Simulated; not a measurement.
**TiO2: single-point calculation**

TiO2 (C2/m, 9 atoms in the cell), computed with DFT r2SCAN+U, scalar-relativistic, plane waves, PAW, Ueff = 4 eV on Ti d, no spin polarisation.

The structure derives from a Materials Project entry. It belongs to a series of runs on one base structure; here: band edges sought over the zone. Figures and captions count atoms from 1; the log counts them from 0 in places.

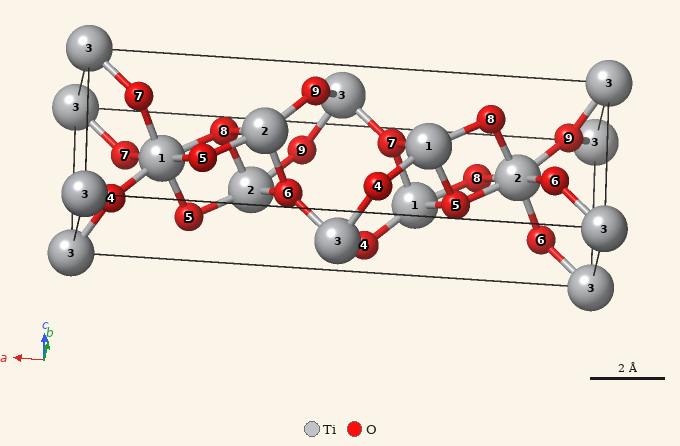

**Figure 1.** The input geometry (ball-and-stick view of the cell 2 times as large as that of the calculation, set on its symmetry axes, seen at an oblique angle; atoms are numbered from 1 in the order of the input). An atom can appear more than once, as a periodic image.

Input file:
```yaml
crystal:
  lattice:
    - [3.0003402794, -6.64826e-05, 0.0001217358]
    - [0.0001048964, 4.701771341, -0.0175676256]
    - [1.4998864938, 0.2155860652, 7.1086459087]
  atoms:
    - { symbol: Ti, position: [0.6614216593, 0.5157623098, 0.685160567] }
    - { symbol: Ti, position: [0.3458785607, 0.484990359, 0.3162467642] }
    - { symbol: Ti, position: [0.00365011, 0.0003763344, 0.0007036656] }
    - { symbol: O, position: [0.5663553564, 0.8124721475, 0.8752931728] }
    - { symbol: O, position: [0.2279419044, 0.6987145878, 0.5521200767] }
    - { symbol: O, position: [0.9055415056, 0.6951943984, 0.1969208743] }
    - { symbol: O, position: [0.1017587144, 0.3055582704, 0.8044864569] }
    - { symbol: O, position: [0.7793583155, 0.302038081, 0.4492872545] }
    - { symbol: O, position: [0.4409448636, 0.1882805213, 0.1261141583] }
basis:
  ecutwfc: 500
kpoints:
  mp_grid: { grid: [8, 6, 8] }
  band_path: { path: [VBM, CBM], npoints: 2 }
hamiltonian:
  xc: r2scan
  hubbard: { sites: [{ species: Ti, l: d, u_eff: 4.0 }] }
scf:
  occupations: { method: gaussian, width: 0.02 }
output:
  forces: true
  stress: true
  eigenvalues: true
checkpoint:
  read: start.run
  write: ck
  compress: false
  write_wavefunctions: false
  write_every: 100000
```

Launch command:
```bash
dft run input.yaml --threads 2 --pin off --max-ram 5120MiB --backend cpu --events-out ev --progress --plain --runs-dir out
```

The program's output:
```
Ti: projections on atomic orbitals take those of the free atom [Ne] 3s2 3p6 3d2 4s2, of charge +0.00 (hamiltonian.pseudopotentials.projection_atoms); the dataset's partial waves leave at most 4.1e-7 of an orbital's norm unspanned inside its sphere
O: projections on atomic orbitals take those of the free atom [He] 2s2 2p4, of charge +0.00 (hamiltonian.pseudopotentials.projection_atoms); the dataset's partial waves leave at most 1.9e-8 of an orbital's norm unspanned inside its sphere
Engine: dft, x86_64-unknown-linux-gnu
Pseudopotentials: kind: paw
Pseudopotential: Ti, paw, valence charge 12, recommended cutoff 500 eV (meta_gga), Ti.paw
Pseudopotential: O, paw, valence charge 6, recommended cutoff 500 eV (meta_gga), O.paw
Functional definition: r2SCAN
  parameter k0 = 0.174
  parameter k1 = 0.065
  parameter a1 = 4.9479
  exchange = r2scan_x(k0 = k0, k1 = k1, a1 = a1)
  correlation = r2scan_c
Crystal: 9 atoms, lattice volume = 100.292 Å³
Basis set: ecut = 500 eV, 2557 PW (Γ), exchange–correlation on 96×144×216 points (64 copies of the dense FFT grid, shifted against one another)
Bands: 45, of which v1, the nominal top of the filled ones, is band 36 counted from 1 (35 counted from 0)
Symmetry: 4 space group operations
Space group: C2/m (ITA 12), of the structure as read, at distance tolerance 4.6e-5 Å
k-points: 114 of 384
Non-local potential: Ti, projectors of the file, l = 0: 3, l = 1: 2, l = 2: 3, l = 3: 1
Non-local potential: O, projectors of the file, l = 0: 2, l = 1: 2, l = 2: 1
PAW form: soft (Blöchl's): semilocal exchange-correlation on the pseudo side does not see the compensation charge
PAW frozen core: Ti, regenerated for the run's functional (the file was generated under x = pbe(κ = 0.804, μ = 0.2195149727645171), c = pbe(β = 0.06672455060314922))
PAW frozen core: O, regenerated for the run's functional (the file was generated under x = pbe(κ = 0.804, μ = 0.2195149727645171), c = pbe(β = 0.06672455060314922))
PAW one-centre angular grid: Ti, 590 points (default); XC on 160 Gauss nodes
PAW one-centre angular grid: O, 302 points (default); XC on 160 Gauss nodes
Initial density: read from a saved state, or passed on in memory by an earlier SCF of this step, an earlier step, the calling program or the single point that the run made first
Stability of the state it starts from, as read at its close in the unpolarized treatment: not read negative (Ritz values of 1 − χ₀K, real part plus size of imaginary part, from 0.94 to 1.1, by its mixing steps under the symmetry group of the SCF that read it)
Initial wavefunctions: pseudopotential atomic-orbital guess
Functional: x = r2scan, c = r2scan; τ floored in thin density (d = 2e-4 eV/Å³)
iter 1 solved again at ethr=1.95e-8 eV; its pass at ethr=3.10e-3 eV (dr2=1.41e-5 eV) is discarded
SCF iter   1: F=—  HF=-10928.945899 eV  |F-HF|=—  |Δ(HF+E_count)|=         —  Δρ=2.83e-6  dr2=9.64e-9  dr2_τ=5.25e-10  ethr=1.95e-8  ⟨swp⟩=4.1  Hψ=36490  notcnv=0
preconditioner: auto → Resta (q_TF=auto, 2.582 Å⁻¹)  ε∞=7.0  [insulator: Δε(μ)=3.161 eV  Ē_g=10.466 eV  σ=0.020 eV  W_gap=1.00  n_scr=30 (ndim 8)  ℏωp=25.7 eV  f_vac=0.077  D(μ)=0.00/eV (n_scr^D=0)  ε∞_Penn≈7.0]
SCF iter   2: F=-10928.945899 eV  HF=-10928.945899 eV  |F-HF|=1.06e-9  |Δ(HF+E_count)|=   1.21e-8  Δρ=1.87e-6  dr2=4.60e-9  dr2_τ=2.47e-10  ethr=1.34e-11  ⟨swp⟩=6.6  Hψ=17664  notcnv=0
SCF 1 converged in 2 iterations: F = -10928.945899 eV  dr2 = 4.60e-9
  greatest PAW one-centre occupation: 1.000 electrons in one spin orbital (limit 2), on the Ti atom at site 2 (counted from 0), in its partial waves of l = 0
NSCF: frozen V_eff on 68 k-points
NSCF: frozen V_eff on 68 k-points
NSCF: frozen V_eff on 68 k-points
NSCF: frozen V_eff on 68 k-points
NSCF: frozen V_eff on 68 k-points
NSCF: frozen V_eff on 8 k-points
NSCF: frozen V_eff on 23 k-points
NSCF: frozen V_eff on 20 k-points
NSCF: frozen V_eff on 14 k-points
NSCF: frozen V_eff on 15 k-points
NSCF: frozen V_eff on 5 k-points
NSCF: frozen V_eff on 10 k-points
NSCF: frozen V_eff on 5 k-points
NSCF: frozen V_eff on 10 k-points
NSCF: frozen V_eff on 3 k-points
SCF converged after 2 iterations
Free energy (F): -10928.945899 eV
Harris-Foulkes:  -10928.945899 eV  (|F-HF|=1.06e-9)
Internal energy: -10928.945899 eV  (E = F + TS)
E sigma→0 (E₀):  -10928.945899 eV
Fermi energy:    9.315688 eV
--- Per-component energies (eV) ---
  E_band       = -741.408139
  E_kinetic    = 1874.554668
  E_local      = -5229.332762  (includes V_loc(G=0)·N_el)
  E_nonlocal   = 283.709660
  E_hartree    = 2019.114692
  E_xc         = -724.969370
  E_vxc        = -1040.917916  (∫ρ·V_xc dr)
  E_hubbard    = 9.231573  (on-site DFT+U / exact-exchange correction)
  E_vhub       = 6.438454  (the Hubbard potential's part of the band-sum identity)
  E_paw        = -4118.561220  (= ΣΔE_a)
  E_vpaw       = -742.808020  (= ΣTr[D̂ρ^β])
  E_aug_tail   = 0.006734  (compensation charges beyond the density's cutoff)
  E_vtau       = 68.711826  (kinetic-family band-sum trace: ∫τ·v_τ [+ j·A + Jᵃ·Aᵃ] dr)
  E_ewald      = -5041.747858
  E_core_change = -0.952017  (= ΣΔE_core)
  E_smearing   = -0.000000  (= −TS)
  E_closure    = 0.000000  (closes the sum)
  Σ components = -10928.945899   (vs F -10928.945899, Δ=0.00e0)
--- Forces (eV/Å), atoms counted from 1 ---
  atom   1  Ti    -0.00000004    -0.00005456     0.00098513
  atom   2  Ti     0.00000004     0.00005456    -0.00098513
  atom   3  Ti     0.00000000     0.00000000     0.00000000
  atom   4  O      0.00000001    -0.00038489    -0.00034804
  atom   5  O      0.00000001     0.00017529    -0.00010963
  atom   6  O     -0.00000004    -0.00053140     0.00060295
  atom   7  O      0.00000004     0.00053140    -0.00060295
  atom   8  O     -0.00000001    -0.00017529     0.00010963
  atom   9  O     -0.00000001     0.00038489     0.00034804
  max |Σ_I F_I| component: 1.08e-19 eV/Å
--- Stress (GPa, compression-positive) ---
       -0.007809       0.000000      -0.000000
        0.000000      -0.003349      -0.000272
       -0.000000      -0.000276      -0.004122
  P = ⅓ Tr σ = -0.0051 GPa (-0.051 kbar)
--- Band table (eV; the first three rows and the last of 114) ---
  k-point 0: bands = ["-52.3280", "-52.1476", "-52.1159", "-27.4850", "-27.4228", "-27.4116", "-27.3073", "-27.2679", "-27.2271", "-27.1461", "-27.1250", "-27.0764", "-11.2380", "-10.2468", "-10.1412", "-9.6399", "-9.6191", "-9.3092", "2.7530", "2.9721", "3.3345", "3.6225", "3.8832", "4.0245", "4.3771", "4.4450", "4.5550", "5.1096", "5.6936", "5.9600", "5.9894", "6.7922", "7.1584", "7.3088", "7.4545", "7.6744", "10.9004", "11.2250", "11.3958", "11.4737", "11.6249", "11.6407", "11.9387", "12.0967", "12.7066"]
  k-point 1: bands = ["-52.3280", "-52.1477", "-52.1160", "-27.4864", "-27.4296", "-27.4012", "-27.3074", "-27.2710", "-27.2247", "-27.1475", "-27.1249", "-27.0765", "-11.2146", "-10.3561", "-10.0847", "-9.6319", "-9.5904", "-9.3148", "2.6984", "2.9608", "3.3178", "3.6935", "3.8844", "4.0231", "4.3527", "4.3731", "4.6624", "5.1698", "5.7069", "5.8937", "6.0897", "6.8342", "7.1193", "7.2130", "7.3636", "7.7180", "10.9168", "11.2642", "11.3849", "11.4295", "11.6017", "11.6282", "11.9380", "12.1545", "12.7101"]
  k-point 2: bands = ["-52.3280", "-52.1478", "-52.1162", "-27.4900", "-27.4354", "-27.3865", "-27.3074", "-27.2776", "-27.2199", "-27.1510", "-27.1247", "-27.0767", "-11.1457", "-10.5313", "-10.0447", "-9.6090", "-9.5267", "-9.3307", "2.5647", "2.9698", "3.3288", "3.7685", "3.8873", "4.0198", "4.1922", "4.3635", "4.9062", "5.3182", "5.7454", "5.8447", "6.2343", "6.8076", "7.0118", "7.0777", "7.2197", "7.7353", "10.9513", "11.3267", "11.3674", "11.3827", "11.5577", "11.5959", "11.9136", "12.2802", "12.7178"]
  k-point 113: bands = ["-52.2944", "-52.0988", "-52.0980", "-27.6866", "-27.5262", "-27.5135", "-27.3829", "-27.3605", "-27.2081", "-27.2050", "-27.1870", "-27.1864", "-10.1081", "-10.0079", "-9.8380", "-9.7719", "-9.5836", "-9.5358", "2.9939", "3.0552", "3.4522", "3.4765", "3.8543", "4.0590", "4.1629", "4.4211", "4.8469", "5.2025", "5.4517", "5.6194", "6.0491", "6.2682", "6.4989", "6.9853", "6.9861", "7.1480", "11.0243", "11.1481", "11.5480", "11.9017", "11.9085", "12.0451", "12.0589", "12.2489", "12.2516"]
Occupation matrices written to [file]
```

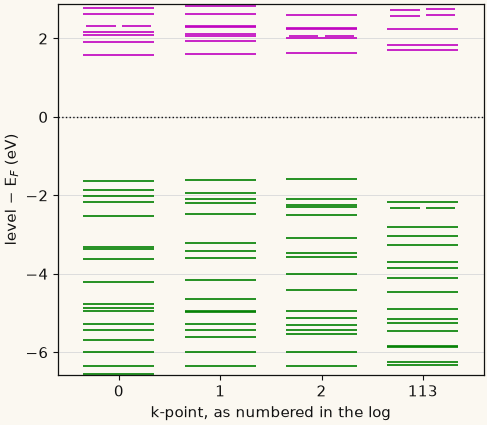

**Figure 2.** Kohn–Sham levels near the Fermi level (dotted) at the few k-points that the log prints; levels within 0.02 eV of each other stand side by side. Among these points the highest filled and lowest empty levels are 3.17 eV apart, which is the gap on the mesh.

Summary:

| quantity | value |
| --- | --- |
| outcome | converged |
| space group (tolerance 0.01 Å) | C2/m (12) |
| electrons treated | 72 |
| free energy | −10928.9459 eV |
| Fermi energy | 9.316 eV |
| gap on the k-point mesh | 3.16 eV |
| gap on the band path | 3.15 eV |
| pressure | −0.01 GPa |
| largest force (length of the vector) | 0.001 eV/Å |
| hardware | 2 threads of Oxide Virtual Turin-like (Zen 5), 32 GiB of memory available, shared host |
| wall time | 64 s (CPU time 2 min) |
| peak memory | 1.4 GiB |
